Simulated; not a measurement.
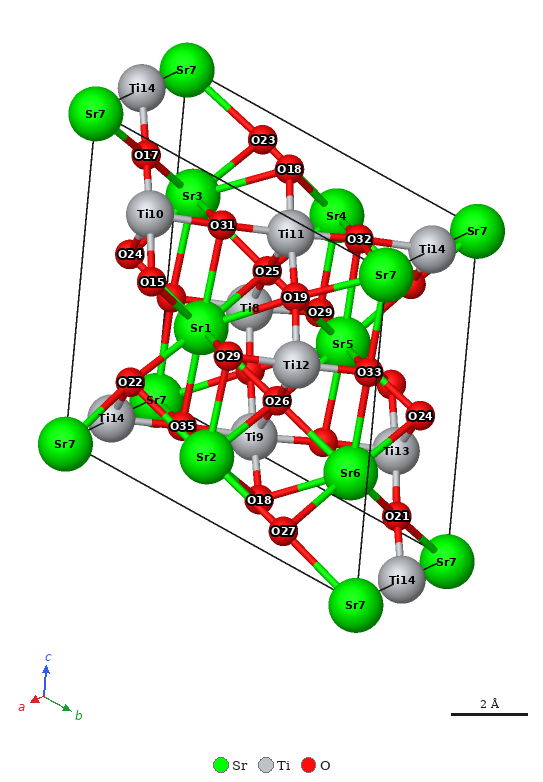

Fig. 1: The starting structure (ball-and-stick view of the cell of the calculation, seen slightly off an axis; atoms are numbered from 1 in the order of the input).

**Geometry relaxation of SrTiO₃ (part 1 of 3)**

System: SrTiO₃ (35 atoms in the cell).
Method: DFT PBE, scalar-relativistic, plane waves, PAW, no spin polarisation.

The structure derives from a Materials Project entry. It belongs to a series of runs on one base structure; here: the perfect supercell shaken and relaxed. Figures and captions count atoms from 1; the log counts them from 0 in places.

Input file:
```yaml
crystal:
  lattice:
    - [-3.9364351278, 3.9364351278, -3.9364351278]
    - [7.8728702555, 3.9364351278, 0.0]
    - [0.0, -7.8728702555, -3.9364351278]
  atoms:
    - { symbol: Sr, position: [0.5763073207, 0.2889414173, 0.427515076] }
    - { symbol: Sr, position: [0.85575076, 0.4261470252, 0.1405268405] }
    - { symbol: Sr, position: [0.2946419868, 0.1420231296, 0.7169203397] }
    - { symbol: Sr, position: [0.144440004, 0.576293417, 0.8497834818] }
    - { symbol: Sr, position: [0.4331329563, 0.7181235322, 0.5697497174] }
    - { symbol: Sr, position: [0.7028014128, 0.8588045461, 0.2829975866] }
    - { symbol: Sr, position: [0.0050010366, 0.0019198543, -0.008209783] }
    - { symbol: Ti, position: [0.0760618277, 0.297752622, 0.4255604241] }
    - { symbol: Ti, position: [0.3462047082, 0.4281203272, 0.1350054226] }
    - { symbol: Ti, position: [0.7940127936, 0.149355172, 0.7318902243] }
    - { symbol: Ti, position: [0.6494604508, 0.5746222482, 0.8619689679] }
    - { symbol: Ti, position: [0.9184468321, 0.7098738152, 0.5663008314] }
    - { symbol: Ti, position: [0.222804136, 0.8625731774, 0.2872832398] }
    - { symbol: Ti, position: [0.4964411076, -0.0008358096, 1.0008915025] }
    - { symbol: O, position: [0.9357917737, 0.215476075, 0.5784979183] }
    - { symbol: O, position: [0.2000429557, 0.3544271044, 0.2804145601] }
    - { symbol: O, position: [0.6415733633, 0.0751326811, 0.8542844434] }
    - { symbol: O, position: [0.4971677367, 0.5077752492, 1.0036803778] }
    - { symbol: O, position: [0.8045741859, 0.6536057168, 0.7279890026] }
    - { symbol: O, position: [0.0593427179, 0.7815775048, 0.4278489692] }
    - { symbol: O, position: [0.3592362922, 0.9245425292, 0.1379250102] }
    - { symbol: O, position: [0.7786481822, 0.1313785188, 0.2124854959] }
    - { symbol: O, position: [0.0709122843, 0.2892379259, 0.9300607816] }
    - { symbol: O, position: [0.4933194219, 0.0094745734, 0.5021893027] }
    - { symbol: O, position: [0.3493334642, 0.4232007276, 0.6351390115] }
    - { symbol: O, position: [0.6410563237, 0.5780325388, 0.356103683] }
    - { symbol: O, position: [0.9347606757, 0.7220675613, 0.0700695742] }
    - { symbol: O, position: [0.2167758723, 0.8606098704, 0.7902402063] }
    - { symbol: O, position: [0.9936495518, 0.505700854, 0.5026292964] }
    - { symbol: O, position: [0.2922037575, 0.6419086212, 0.2155706562] }
    - { symbol: O, position: [0.7233857145, 0.3689134569, 0.7969114529] }
    - { symbol: O, position: [0.5774243607, 0.7791417357, 0.9354775278] }
    - { symbol: O, position: [0.8580406406, 0.9314776495, 0.6439829176] }
    - { symbol: O, position: [0.146844946, 0.0598740908, 0.3496368456] }
    - { symbol: O, position: [0.4285500058, 0.2139451549, 0.0736552916] }
basis:
  ecutwfc: 420
  xc_grid: 2
kpoints:
  mp_grid: { grid: [3, 3, 3], shift: [0.0, 0.0, 0.0] }
hamiltonian:
  xc: pbe
scf:
  occupations: { method: gaussian, width: 0.02 }
output:
  forces: true
  stress: false
  eigenvalues: true
relax:
  adjacent_minimum: "off"
  f_tol: 0.03
  max_steps: 25
```

Launched with:
```bash
dft run input.yaml --threads 8 --pin off --max-ram 16384MiB --backend cpu --events-out ev --progress --plain --runs-dir out
```

Log:
```
Engine: dft, aarch64-unknown-linux-gnu
Pseudopotentials: kind: paw
Pseudopotential: Sr, paw, valence charge 10, recommended cutoff 420 eV (normal), Sr.paw
Pseudopotential: Ti, paw, valence charge 12, recommended cutoff 420 eV (normal), Ti.paw
Pseudopotential: O, paw, valence charge 6, recommended cutoff 420 eV (normal), O.paw
Functional definition: PBE
  parameter kappa = 0.804
  parameter beta = 0.06672455060314922
  exchange = pbe_x(kappa = kappa, mu = beta*pi^2/3)
  correlation = pbe_c(beta = beta)
Crystal: 35 atoms, lattice volume = 426.980 Å³
Basis set: ecut = 420 eV, 8365 PW (Γ), exchange–correlation on 96×120×120 points (8 copies of the dense FFT grid, shifted against one another)
Bands: 175, of which v1, the nominal top of the filled ones, is band 140 counted from 1 (139 counted from 0)
Symmetry: 1 space group operations
Space group: P1 (ITA 1), of the structure as read, at distance tolerance 7.5e-5 Å
k-points: 14 of 27 (time reversal used)
Non-local potential: Sr, projectors of the file, l = 0: 3, l = 1: 2, l = 2: 2
Non-local potential: Ti, projectors of the file, l = 0: 3, l = 1: 2, l = 2: 3, l = 3: 1
Non-local potential: O, projectors of the file, l = 0: 2, l = 1: 2, l = 2: 1
PAW form: soft (Blöchl's): semilocal exchange-correlation on the pseudo side does not see the compensation charge
PAW one-centre angular grid: Sr, 110 points (default); XC on 64 Gauss nodes
PAW one-centre angular grid: Ti, 590 points (default); XC on 64 Gauss nodes
PAW one-centre angular grid: O, 110 points (default); XC on 64 Gauss nodes
Initial density: superposition of atomic densities (neutral atoms: chi_scale 0, normalization atom), corrected by the library's trained network
Initial wavefunctions: pseudopotential atomic-orbital guess
Functional: x = pbe(κ = 0.804, μ = 0.2195149727645171), c = pbe(β = 0.06672455060314922)
SCF iter   1: F=—  HF=-54280.412160 eV  |F-HF|=—  |Δ(HF+E_count)|=         —  Δρ=1.98e-3  dr2=1.12e-2  ethr=1.77e-3  ⟨swp⟩=7.4  Hψ=11098  notcnv=0  defer=64
preconditioner: auto → Resta (q_TF=auto, 2.543 Å⁻¹)  ε∞=5.7  [insulator: Δε(μ)=1.847 eV  Ē_g=12.046 eV  σ=0.020 eV  W_gap=1.00  n_scr=108 (ndim 8)  ℏωp=26.0 eV  f_vac=0.001  D(μ)=0.00/eV (n_scr^D=0)  ε∞_Penn≈5.7]
SCF iter   2: F=—  HF=-54280.413668 eV  |F-HF|=—  |Δ(HF+E_count)|=   1.51e-3  Δρ=9.09e-4  dr2=2.01e-3  ethr=4.00e-6  ⟨swp⟩=3.0  Hψ=4484  notcnv=0  defer=404
SCF iter   3: F=—  HF=-54280.414625 eV  |F-HF|=—  |Δ(HF+E_count)|=   9.57e-4  Δρ=2.04e-4  dr2=2.10e-4  ethr=7.17e-7  ⟨swp⟩=2.0  Hψ=2922  notcnv=0  defer=404
iter 4 did not close the SCF: its close was put off for the readings that it lacked (scf_convergence_deferred on its scf_iter line)
SCF iter   4: F=-54280.414621 eV  HF=-54280.414632 eV  |F-HF|=1.12e-5  |Δ(HF+E_count)|=   7.39e-6  Δρ=4.95e-5  dr2=2.00e-5  ethr=7.50e-8  ⟨swp⟩=2.0  Hψ=2924  notcnv=0  defer=404
iter 5 did not close the SCF: its close was put off for the readings that it lacked (scf_convergence_deferred on its scf_iter line)
SCF iter   5: F=-54280.414630 eV  HF=-54280.414631 eV  |F-HF|=7.25e-7  |Δ(HF+E_count)|=   1.26e-6  Δρ=2.36e-5  dr2=2.03e-6  ethr=7.13e-9  ⟨swp⟩=2.1  Hψ=3167  notcnv=0  defer=404
SCF iter   6: F=-54280.414631 eV  HF=-54280.414631 eV  |F-HF|=8.21e-9  |Δ(HF+E_count)|=   1.01e-8  Δρ=4.28e-6  dr2=6.36e-8  ethr=7.24e-10  ⟨swp⟩=11.9  Hψ=12835  notcnv=0
SCF 1 converged in 6 iterations: F = -54280.414631 eV  dr2 = 6.36e-8
  greatest PAW one-centre occupation: 0.999 electrons in one spin orbital (limit 2), on the Ti atom at site 11 (counted from 0), in its partial waves of l = 0
relax step   1: F+E_penalty+E_count = -54280.41463094 eV  Δ(F+E_penalty+E_count) = +0.000e0 eV  max|allowed force component| = 2.410e0 eV/Å  Δτ_max = 0.0000 Å  (6 SCF iters, dr2 threshold 2.25e-5 eV, accepted)
Initial density: handed on by an earlier stage of this run
Initial wavefunctions: those handed on with the density
iter 1 solved again at ethr=5.45e-4 eV; its pass at ethr=3.10e-3 eV (dr2=1.53e0 eV) is discarded
SCF iter   1: F=—  HF=-54281.381206 eV  |F-HF|=—  |Δ(HF+E_count)|=         —  Δρ=1.41e-2  dr2=1.52e0  ethr=5.45e-4  ⟨swp⟩=1.1  Hψ=8726  notcnv=0  defer=404
preconditioner: auto → Resta (q_TF=auto, 2.543 Å⁻¹)  ε∞=5.6  [insulator: Δε(μ)=1.859 eV  Ē_g=12.092 eV  σ=0.020 eV  W_gap=1.00  n_scr=108 (ndim 8)  ℏωp=26.0 eV  f_vac=0.001  D(μ)=0.00/eV (n_scr^D=0)  ε∞_Penn≈5.6]
SCF iter   2: F=—  HF=-54281.104131 eV  |F-HF|=—  |Δ(HF+E_count)|=   2.77e-1  Δρ=6.42e-3  dr2=4.06e-1  ethr=5.43e-4  ⟨swp⟩=3.0  Hψ=3324  notcnv=0  defer=404
SCF iter   3: F=—  HF=-54280.997918 eV  |F-HF|=—  |Δ(HF+E_count)|=   1.06e-1  Δρ=1.42e-3  dr2=1.88e-2  ethr=1.45e-4  ⟨swp⟩=3.6  Hψ=3458  notcnv=0  defer=404
SCF iter   4: F=—  HF=-54280.993954 eV  |F-HF|=—  |Δ(HF+E_count)|=   3.96e-3  Δρ=5.43e-4  dr2=1.29e-3  ethr=6.73e-6  ⟨swp⟩=2.6  Hψ=4309  notcnv=0  defer=408
SCF iter   5: F=—  HF=-54280.994024 eV  |F-HF|=—  |Δ(HF+E_count)|=   7.00e-5  Δρ=1.37e-4  dr2=8.04e-5  ethr=4.59e-7  ⟨swp⟩=2.0  Hψ=3538  notcnv=0  defer=408
SCF iter   6: F=-54280.994055 eV  HF=-54280.994060 eV  |F-HF|=5.10e-6  |Δ(HF+E_count)|=   3.56e-5  Δρ=6.54e-5  dr2=1.30e-5  ethr=2.87e-8  ⟨swp⟩=14.3  Hψ=13256  notcnv=0
SCF 2 converged in 6 iterations: F = -54280.994055 eV  dr2 = 1.30e-5
  greatest PAW one-centre occupation: 0.999 electrons in one spin orbital (limit 2), on the Ti atom at site 8 (counted from 0), in its partial waves of l = 0
relax step   2: F+E_penalty+E_count = -54280.99405483 eV  Δ(F+E_penalty+E_count) = -5.794e-1 eV  max|allowed force component| = 1.212e0 eV/Å  Δτ_max = 0.1949 Å  (6 SCF iters, dr2 threshold 1.00e-4 eV, accepted)
iter 1 solved again at ethr=4.47e-4 eV; its pass at ethr=3.10e-3 eV (dr2=1.25e0 eV) is discarded
SCF iter   1: F=—  HF=-54281.761806 eV  |F-HF|=—  |Δ(HF+E_count)|=         —  Δρ=1.23e-2  dr2=1.27e0  ethr=4.47e-4  ⟨swp⟩=1.0  Hψ=7812  notcnv=0  defer=408
preconditioner: auto → Resta (q_TF=auto, 2.543 Å⁻¹)  ε∞=5.6  [insulator: Δε(μ)=1.925 eV  Ē_g=12.080 eV  σ=0.020 eV  W_gap=1.00  n_scr=108 (ndim 8)  ℏωp=26.0 eV  f_vac=0.000  D(μ)=0.00/eV (n_scr^D=0)  ε∞_Penn≈5.6]
SCF iter   2: F=—  HF=-54281.531261 eV  |F-HF|=—  |Δ(HF+E_count)|=   2.31e-1  Δρ=6.53e-3  dr2=4.23e-1  ethr=4.47e-4  ⟨swp⟩=3.4  Hψ=2352  notcnv=0  defer=408
SCF iter   3: F=—  HF=-54281.422452 eV  |F-HF|=—  |Δ(HF+E_count)|=   1.09e-1  Δρ=1.48e-3  dr2=1.13e-2  ethr=1.51e-4  ⟨swp⟩=3.9  Hψ=3453  notcnv=0  defer=410
SCF iter   4: F=—  HF=-54281.420601 eV  |F-HF|=—  |Δ(HF+E_count)|=   1.85e-3  Δρ=5.34e-4  dr2=1.12e-3  ethr=4.04e-6  ⟨swp⟩=2.2  Hψ=4045  notcnv=0  defer=412
SCF iter   5: F=—  HF=-54281.420708 eV  |F-HF|=—  |Δ(HF+E_count)|=   1.07e-4  Δρ=1.29e-4  dr2=9.83e-5  ethr=3.99e-7  ⟨swp⟩=2.0  Hψ=3340  notcnv=0  defer=412
SCF iter   6: F=-54281.420718 eV  HF=-54281.420720 eV  |F-HF|=1.80e-6  |Δ(HF+E_count)|=   1.16e-5  Δρ=5.06e-5  dr2=9.12e-6  ethr=3.28e-8  ⟨swp⟩=14.1  Hψ=12331  notcnv=0
SCF 3 converged in 6 iterations: F = -54281.420718 eV  dr2 = 9.12e-6
relax step   3: F+E_penalty+E_count = -54281.42071771 eV  Δ(F+E_penalty+E_count) = -4.267e-1 eV  max|allowed force component| = 2.571e-1 eV/Å  Δτ_max = 0.2000 Å  (6 SCF iters, dr2 threshold 9.19e-5 eV, accepted)
SCF iter   1: F=—  HF=-54281.522787 eV  |F-HF|=—  |Δ(HF+E_count)|=         —  Δρ=7.59e-3  dr2=2.21e-1  ethr=1.34e-3  ⟨swp⟩=4.1  Hψ=5058  notcnv=0  defer=411
preconditioner: auto → Resta (q_TF=auto, 2.543 Å⁻¹)  ε∞=5.6  [insulator: Δε(μ)=2.200 eV  Ē_g=12.108 eV  σ=0.020 eV  W_gap=1.00  n_scr=108 (ndim 8)  ℏωp=26.0 eV  f_vac=0.000  D(μ)=0.00/eV (n_scr^D=0)  ε∞_Penn≈5.6]
SCF iter   2: F=—  HF=-54281.480599 eV  |F-HF|=—  |Δ(HF+E_count)|=   4.22e-2  Δρ=4.07e-3  dr2=6.94e-2  ethr=7.91e-5  ⟨swp⟩=2.0  Hψ=3009  notcnv=0  defer=411
SCF iter   3: F=—  HF=-54281.463932 eV  |F-HF|=—  |Δ(HF+E_count)|=   1.67e-2  Δρ=4.94e-4  dr2=1.02e-3  ethr=2.48e-5  ⟨swp⟩=2.9  Hψ=3637  notcnv=0  defer=411
SCF iter   4: F=—  HF=-54281.463126 eV  |F-HF|=—  |Δ(HF+E_count)|=   8.06e-4  Δρ=1.44e-4  dr2=8.23e-5  ethr=3.65e-7  ⟨swp⟩=2.1  Hψ=3798  notcnv=0  defer=411
SCF iter   5: F=—  HF=-54281.463136 eV  |F-HF|=—  |Δ(HF+E_count)|=   1.05e-5  Δρ=4.02e-5  dr2=8.81e-6  ethr=2.94e-8  ⟨swp⟩=2.0  Hψ=3567  notcnv=0  defer=411
SCF iter   6: F=-54281.463138 eV  HF=-54281.463138 eV  |F-HF|=3.86e-8  |Δ(HF+E_count)|=   1.27e-6  Δρ=1.25e-5  dr2=5.43e-7  ethr=1.48e-9  ⟨swp⟩=14.8  Hψ=12760  notcnv=0
SCF 4 converged in 6 iterations: F = -54281.463138 eV  dr2 = 5.43e-7
  greatest PAW one-centre occupation: 0.999 electrons in one spin orbital (limit 2), on the Ti atom at site 13 (counted from 0), in its partial waves of l = 0
relax step   4: F+E_penalty+E_count = -54281.46313772 eV  Δ(F+E_penalty+E_count) = -4.242e-2 eV  max|allowed force component| = 4.643e-2 eV/Å  Δτ_max = 0.0638 Å  (6 SCF iters, dr2 threshold 4.13e-6 eV, accepted)
SCF iter   1: F=—  HF=-54281.468302 eV  |F-HF|=—  |Δ(HF+E_count)|=         —  Δρ=1.24e-3  dr2=5.69e-3  ethr=1.79e-5  ⟨swp⟩=2.8  Hψ=4641  notcnv=0  defer=411
preconditioner: auto → Resta (q_TF=auto, 2.543 Å⁻¹)  ε∞=5.6  [insulator: Δε(μ)=2.215 eV  Ē_g=12.139 eV  σ=0.020 eV  W_gap=1.00  n_scr=108 (ndim 8)  ℏωp=26.0 eV  f_vac=0.000  D(μ)=0.00/eV (n_scr^D=0)  ε∞_Penn≈5.6]
SCF iter   2: F=—  HF=-54281.467257 eV  |F-HF|=—  |Δ(HF+E_count)|=   1.05e-3  Δρ=6.61e-4  dr2=1.71e-3  ethr=2.03e-6  ⟨swp⟩=1.0  Hψ=2828  notcnv=0  defer=411
SCF iter   3: F=—  HF=-54281.466862 eV  |F-HF|=—  |Δ(HF+E_count)|=   3.95e-4  Δρ=7.30e-5  dr2=1.73e-5  ethr=6.12e-7  ⟨swp⟩=2.0  Hψ=2994  notcnv=0  defer=411
SCF iter   4: F=—  HF=-54281.465946 eV  |F-HF|=—  |Δ(HF+E_count)|=   9.16e-4  Δρ=2.81e-5  dr2=2.09e-6  ethr=6.17e-9  ⟨swp⟩=2.0  Hψ=3592  notcnv=0  defer=411
SCF iter   5: F=—  HF=-54281.465946 eV  |F-HF|=—  |Δ(HF+E_count)|=   1.09e-7  Δρ=6.60e-6  dr2=1.69e-7  ethr=7.48e-10  ⟨swp⟩=2.0  Hψ=3508  notcnv=0  defer=411
SCF iter   6: F=-54281.465946 eV  HF=-54281.465946 eV  |F-HF|=2.47e-10  |Δ(HF+E_count)|=   7.47e-8  Δρ=1.47e-6  dr2=1.06e-8  ethr=3.57e-11  ⟨swp⟩=12.4  Hψ=10839  notcnv=0
SCF 5 converged in 6 iterations: F = -54281.465946 eV  dr2 = 1.06e-8
  greatest PAW one-centre occupation: 0.999 electrons in one spin orbital (limit 2), on the Ti atom at site 7 (counted from 0), in its partial waves of l = 0
relax step   5: F+E_penalty+E_count = -54281.46594600 eV  Δ(F+E_penalty+E_count) = -2.808e-3 eV  max|allowed force component| = 2.511e-3 eV/Å  Δτ_max = 0.0095 Å  (6 SCF iters, accepted)
```

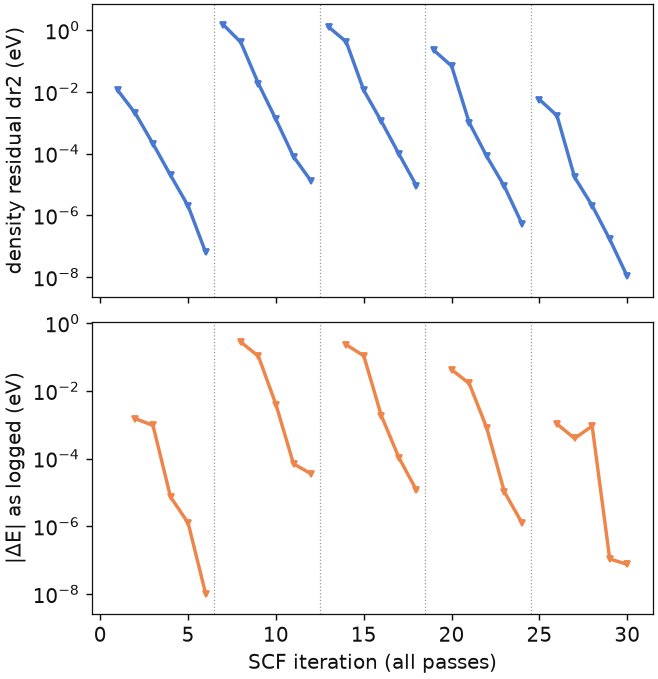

Fig. 2: Convergence of the self-consistent field: density residual dr2 and size of the energy change against the SCF iteration. The dotted lines part the SCF passes of the relaxation: geometry steps, rejected trials and re-solves on a re-selected basis. The 5 passes take 6 iterations each, 30 in all.

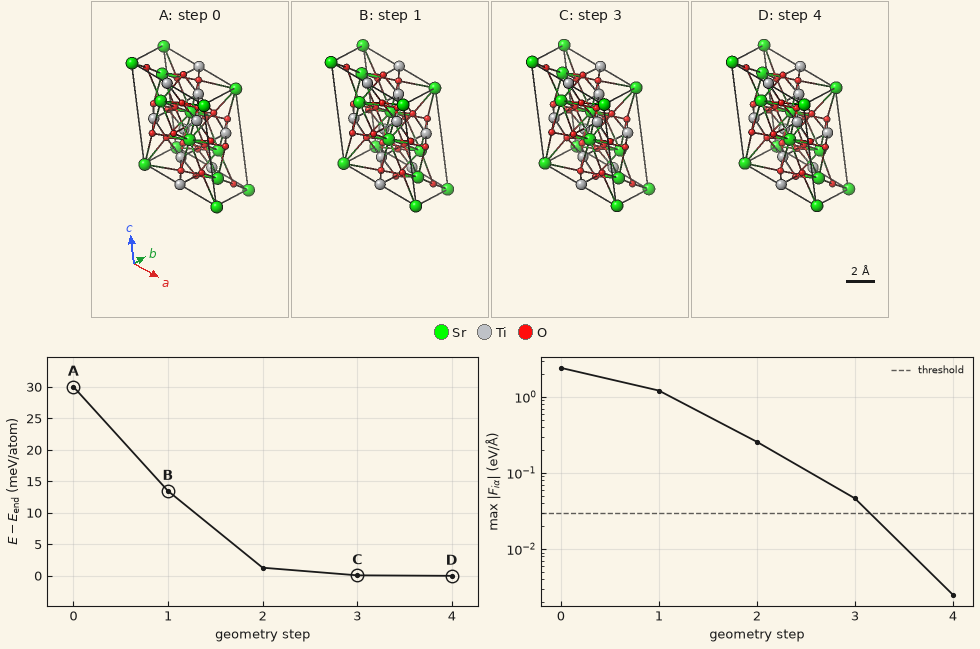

Fig. 3: Frames of the relaxation (ball-and-stick view of the cell of the calculation, seen slightly off an axis) above the curves, on which the letters mark them (the first geometry is step 0 here and step 1 in the log).

Cost: the PBE relaxation behind this (35 atoms in its input) needed 2.4 min (wall time) on 8 threads of Arm Neoverse V1, with a peak memory of 3.2 GiB. The host was shared, and the program was a development build.
